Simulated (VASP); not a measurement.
**Geometry relaxation, with input and output: Cu (part 1 of 2)**

Cu (Fm-3m, 1 atom in the cell), computed with Kohn-Sham DFT of a periodic cell, PBE, VASP PAW PBE potentials, recommended, no spin polarisation (VASP 6.6.1).

The structure derives from an entry of the Crystallography Open Database.

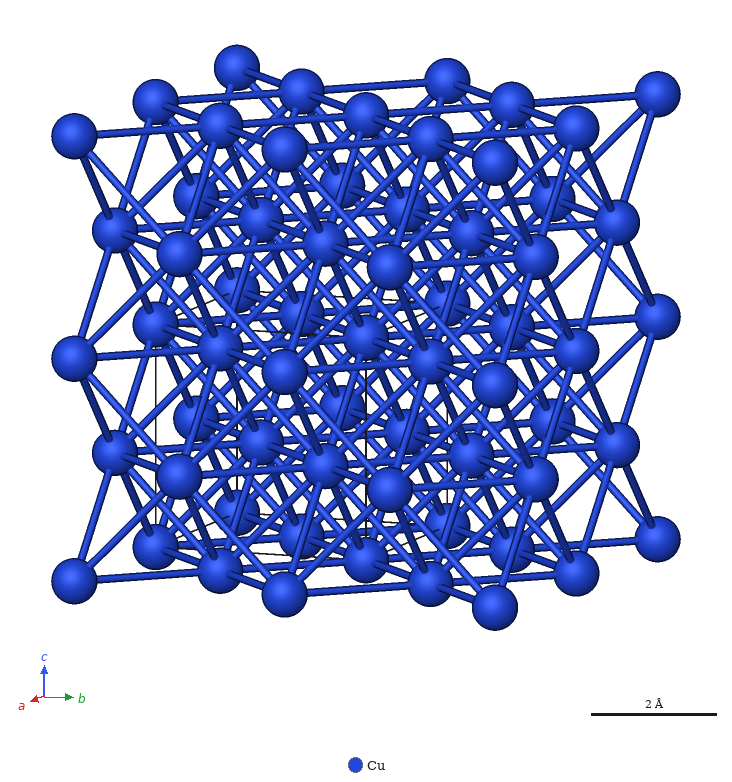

The starting structure (ball-and-stick view of the cell 4 times as large as that of the calculation, set on its symmetry axes, repeated 2 × 2 × 2, seen slightly off an axis).

INCAR
```
SYSTEM = Cu
PREC     = Accurate       ! precision mode
ENCUT    = 520            ! plane-wave cutoff, eV
EDIFF    = 1E-7           ! SCF threshold, eV
ISMEAR   = 1              ! smearing method
SIGMA    = 0.2            ! smearing width, eV
LREAL    = .FALSE.        ! projectors in reciprocal space
LASPH    = .TRUE.         ! aspherical terms in the spheres
NELM     = 100            ! most SCF steps
ALGO     = Normal         ! electronic algorithm
ISIF     = 3              ! what is computed and relaxed
LWAVE    = .FALSE.        ! write WAVECAR
LCHARG   = .FALSE.        ! write CHGCAR
GGA      = PE             ! functional
IBRION   = 2              ! ionic algorithm
NSW      = 80             ! ionic steps
EDIFFG   = -0.002         ! ionic threshold
```

KPOINTS
```
Automatic mesh
0
G
  20 20 20
  0 0 0
```

POSCAR
```
Cu
1.0
    0.0000000000      1.8075000000      1.8075000000
    1.8075000000      0.0000000000      1.8075000000
    1.8075000000      1.8075000000      0.0000000000
Cu
1
Direct
    0.0000000000      0.0000000000      0.0000000000
```

Hardware: 1 thread of AMD EPYC (Zen 3), 360 GiB of memory available, shared host.

Launch command:
```bash
cat potpaw_PBE.64/Cu/POTCAR > POTCAR
mpirun -np 1 vasp_std > vasp.out
```

OSZICAR
```
N       E                     dE             d eps       ncg     rms          rms(c)
DAV:   1     0.357139981789E+02    0.35714E+02   -0.57381E+03  4728   0.205E+03
DAV:   2    -0.420094667329E+01   -0.39915E+02   -0.38170E+02  4629   0.197E+02
DAV:   3    -0.462679270804E+01   -0.42585E+00   -0.42509E+00  5424   0.295E+01
DAV:   4    -0.462968321326E+01   -0.28905E-02   -0.28901E-02  5589   0.219E+00
DAV:   5    -0.462971629269E+01   -0.33079E-04   -0.33078E-04  5410   0.189E-01    0.767E+00
DAV:   6    -0.410686063315E+01    0.52286E+00   -0.16909E+01  4856   0.960E+01    0.391E+00
DAV:   7    -0.373967975083E+01    0.36718E+00   -0.26519E+00  4891   0.378E+01    0.578E-01
DAV:   8    -0.372885553196E+01    0.10824E-01   -0.54195E-03  5041   0.131E+00    0.303E-01
DAV:   9    -0.372725236686E+01    0.16032E-02   -0.11369E-02  5118   0.231E+00    0.311E-02
DAV:  10    -0.372725339945E+01   -0.10326E-05   -0.52853E-05  6792   0.150E-01    0.707E-03
DAV:  11    -0.372725249200E+01    0.90745E-06   -0.43325E-07  5307   0.104E-02    0.563E-04
DAV:  12    -0.372725249818E+01   -0.61746E-08   -0.33730E-08  2900   0.367E-03
   1 F= -.37272525E+01 E0= -.37272848E+01  d E =-.372725E+01
       N       E                     dE             d eps       ncg     rms          rms(c)
DAV:   1    -0.387212963279E+01   -0.14488E+00   -0.28431E+00  4832   0.445E+01    0.308E+00
DAV:   2    -0.377492348531E+01    0.97206E-01   -0.21029E+00  4830   0.326E+01    0.123E+00
DAV:   3    -0.373235264975E+01    0.42571E-01   -0.35419E-01  4789   0.138E+01    0.474E-01
DAV:   4    -0.372822475512E+01    0.41279E-02   -0.94966E-03  6895   0.153E+00    0.587E-02
DAV:   5    -0.372818230489E+01    0.42450E-04   -0.34329E-04  5075   0.426E-01    0.152E-02
DAV:   6    -0.372818135549E+01    0.94940E-06   -0.75948E-06  6576   0.491E-02    0.154E-03
DAV:   7    -0.372818158125E+01   -0.22576E-06   -0.20199E-07  2979   0.949E-03    0.195E-04
DAV:   8    -0.372818152884E+01    0.52411E-07   -0.11877E-08  2552   0.187E-03
   2 F= -.37281815E+01 E0= -.37282060E+01  d E =-.929031E-03
       N       E                     dE             d eps       ncg     rms          rms(c)
DAV:   1    -0.374771877100E+01   -0.19537E-01   -0.36341E-01  4842   0.153E+01    0.116E+00
DAV:   2    -0.373595195894E+01    0.11767E-01   -0.31429E-01  4824   0.127E+01    0.503E-01
DAV:   3    -0.372907396105E+01    0.68780E-02   -0.52652E-02  4778   0.531E+00    0.158E-01
DAV:   4    -0.372858543553E+01    0.48853E-03   -0.54581E-04  5990   0.277E-01    0.296E-03
DAV:   5    -0.372858492540E+01    0.51013E-06   -0.75448E-06  6030   0.538E-02    0.557E-03
DAV:   6    -0.372858339470E+01    0.15307E-05   -0.14558E-06  4921   0.237E-02    0.431E-04
DAV:   7    -0.372858348182E+01   -0.87122E-07   -0.76866E-09  2483   0.182E-03
   3 F= -.37285835E+01 E0= -.37286097E+01  d E =-.133098E-02
```

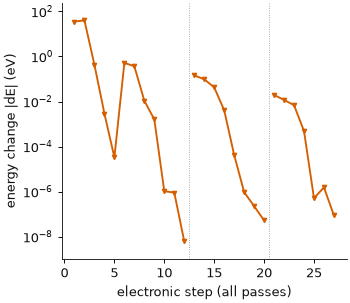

Convergence of the self-consistent field: energy change |dE| against the electronic step. Each stretch between dotted lines is the SCF of one geometry step of a relaxation. The 3 ionic steps take 7 to 12 electronic steps each. The density is held fixed in the first few steps, and dE rises again when its update begins.

Parts of OUTCAR
```
SYSTEM = Cu
   PREC = Accurate
   ENCUT = 520
   EDIFF = 1E-7
   ISMEAR = 1
   LREAL = .FALSE.
   LASPH = .TRUE.
   NELM = 100
   ISIF = 3
   GGA = PE
   IBRION = 2
   NSW = 80
   EDIFFG = -0.002

 ion  position               nearest neighbor table
   1  0.000  0.000  0.000-

  LATTYP: Found a face centered cubic cell.
 ALAT       =     3.6150000000

  Lattice vectors:

 A1 = (   0.0000000000,   1.8075000000,   1.8075000000)
 A2 = (   1.8075000000,   0.0000000000,   1.8075000000)
 A3 = (   1.8075000000,   1.8075000000,   0.0000000000)

Analysis of symmetry for initial positions (statically):
=====================================================================
 Subroutine PRICEL returns:
 Original cell was already a primitive cell.

 Routine SETGRP: Setting up the symmetry group for a
 face centered cubic supercell.

 Subroutine GETGRP returns: Found 48 space group operations
 (whereof 48 operations were pure point group operations)
 out of a pool of 48 trial point group operations.

The static configuration has the point symmetry O_h .

Analysis of symmetry for dynamics (positions and initial velocities):
=====================================================================
 Subroutine PRICEL returns:
 Original cell was already a primitive cell.

 Routine SETGRP: Setting up the symmetry group for a
 face centered cubic supercell.

 Subroutine GETGRP returns: Found 48 space group operations
 (whereof 48 operations were pure point group operations)
 out of a pool of 48 trial point group operations.

The dynamic configuration has the point symmetry O_h .

 Subroutine INISYM returns: Found 48 space group operations
 (whereof 48 operations are pure point group operations),
 and found     1 'primitive' translations

----------------------------------------------------------------------------------------

                                     Primitive cell

  volume of cell :      11.8104

  direct lattice vectors                    reciprocal lattice vectors
     0.000000000  1.807500000  1.807500000    -0.276625173  0.276625173  0.276625173
     1.807500000  0.000000000  1.807500000     0.276625173 -0.276625173  0.276625173
     1.807500000  1.807500000  0.000000000     0.276625173  0.276625173 -0.276625173

  length of vectors
     2.556191014  2.556191014  2.556191014     0.479128854  0.479128854  0.479128854

  position of ions in fractional coordinates (direct lattice)
     0.000000000  0.000000000  0.000000000

  ion indices of the primitive-cell ions
   primitive index   ion index
                 1           1

----------------------------------------------------------------------------------------

 KPOINTS: Automatic mesh

Automatic generation of k-mesh.
 Grid dimensions read from file:
 generate k-points for:   20   20   20

 Generating k-lattice:

  Cartesian coordinates                     Fractional coordinates (reciprocal lattice)
    -0.013831259  0.013831259  0.013831259     0.050000000  0.000000000  0.000000000
     0.013831259 -0.013831259  0.013831259     0.000000000  0.050000000  0.000000000
     0.013831259  0.013831259 -0.013831259     0.000000000  0.000000000  0.050000000

  Length of vectors
     0.023956443  0.023956443  0.023956443

  Shift w.r.t. Gamma in fractional coordinates (k-lattice)
     0.000000000  0.000000000  0.000000000

 Subroutine IBZKPT returns following result:
 ===========================================

 Found    256 irreducible k-points:

 Following reciprocal coordinates:
            Coordinates               Weight
  0.000000  0.000000  0.000000      1.000000
  0.050000  0.000000  0.000000      8.000000
  0.100000  0.000000  0.000000      8.000000
  0.150000  0.000000  0.000000      8.000000
  0.200000  0.000000  0.000000      8.000000
  0.250000  0.000000  0.000000      8.000000
  0.300000  0.000000  0.000000      8.000000
  0.350000  0.000000  0.000000      8.000000
  0.400000  0.000000  0.000000      8.000000
  0.450000  0.000000  0.000000      8.000000
  0.500000  0.000000  0.000000      4.000000
  0.050000  0.050000  0.000000      6.000000
  0.100000  0.050000  0.000000     24.000000
  0.150000  0.050000  0.000000     24.000000
  0.200000  0.050000  0.000000     24.000000
  0.250000  0.050000  0.000000     24.000000
  0.300000  0.050000  0.000000     24.000000
  0.350000  0.050000  0.000000     24.000000
  0.400000  0.050000  0.000000     24.000000
  0.450000  0.050000  0.000000     24.000000
  0.500000  0.050000  0.000000     24.000000
 -0.450000  0.050000  0.000000     24.000000
 -0.400000  0.050000  0.000000     24.000000
 -0.350000  0.050000  0.000000     24.000000
 [... further k-points ...]
   k-points           NKPTS =    256   k-points in BZ     NKDIM =    256   number of bands    NBANDS=      9
   number of dos      NEDOS =    301   number of ions     NIONS =      1
   total plane-waves  NPLWV =   8000
   dimension x,y,z NGX =    20 NGY =   20 NGZ =   20
   dimension x,y,z NGXF=    40 NGYF=   40 NGZF=   40
   ions per type =               1
   NGX,Y,Z   is equivalent  to a cutoff of  13.01, 13.01, 13.01 a.u.
   NGXF,Y,Z  is equivalent  to a cutoff of  26.01, 26.01, 26.01 a.u.
 SYSTEM =  Cu
   PREC   = accura    normal or accurate (medium, high low for compatibility)
   ISTART =      0    job   : 0-new  1-cont  2-samecut
   ICHARG =      2    charge: 1-file 2-atom 10-const
   ISPIN  =      1    spin polarized calculation?
   LNONCOLLINEAR =      F non collinear calculations
   LSORBIT =      F    spin-orbit coupling
   LASPH  =      T    aspherical Exc in radial PAW
   ENCUT  =  520.0 eV  38.22 Ry    6.18 a.u.   4.75  4.75  4.75*2*pi/ulx,y,z
   NELM   =    100;   NELMIN=  2; NELMDL= -5     # of ELM steps
   EDIFF  = 0.1E-06   stopping-criterion for ELM
   LREAL  =      F    real-space projection
   EDIFFG = -.2E-02   stopping-criterion for IOM
   NSW    =     80    number of steps for IOM
   IBRION =      2    ionic relax: 0-MD 1-quasi-New 2-CG
   NFREE  =      1    steps in history (QN), initial steepest desc. (CG)
   ISIF   =      3    stress and relaxation
   ISYM   =      2    0-nonsym 1-usesym 2-fastsym
   POTIM  = 0.5000    time-step for ionic-motion
   TEBEG  =    0.0;   TEEND  =   0.0 temperature during run
   PSTRESS=    0.0 pullay stress
   NELECT =      11.0000    total number of electrons
   NUPDOWN=      -1.0000    fix difference up-down
   EMIN   =  10.00;   EMAX   =-10.00  energy-range for DOS
   EFERMI =   0.00;   METHOD = LEGACY
   ISMEAR =     1;   SIGMA  =   0.20  broadening in eV -4-tet -1-fermi 0-gaus
   EFERMI_NEDOS =   21; number of points for ismear=-14 and -15
   IALGO  =     38    algorithm
   IMIX   =      4    mixing-type and parameters
     AMIX     =   0.40;   BMIX     =  1.00
     AMIX_MAG =   1.60;   BMIX_MAG =  1.00
  volume/ion in A,a.u.               =      11.81        79.70
  Fermi-wavevector in a.u.,A,eV,Ry     =   1.598763  3.021224 34.777078  2.556043
  Thomas-Fermi vector in A             =   2.696162
   LORBIT       =      0    0 simple, 1 ext, 2 COOP (PROOUT), +10 PAW based schemes
   GGA     = PE    functional components
   LHFCALC =     F    Hartree Fock is set to
   AEXX    =    0.0000 exact exchange contribution
   IVDW    =     0    specifies the selected vdW correction
   LEPSILON=     F    determine dielectric tensor
   LRPA    =     F    only Hartree local field effects (RPA)
```

The PBE cell relaxation behind this took 75 s of wall time on one MPI rank of AMD EPYC 7R43 (Zen 3). The machine was shared, so the time is rough.
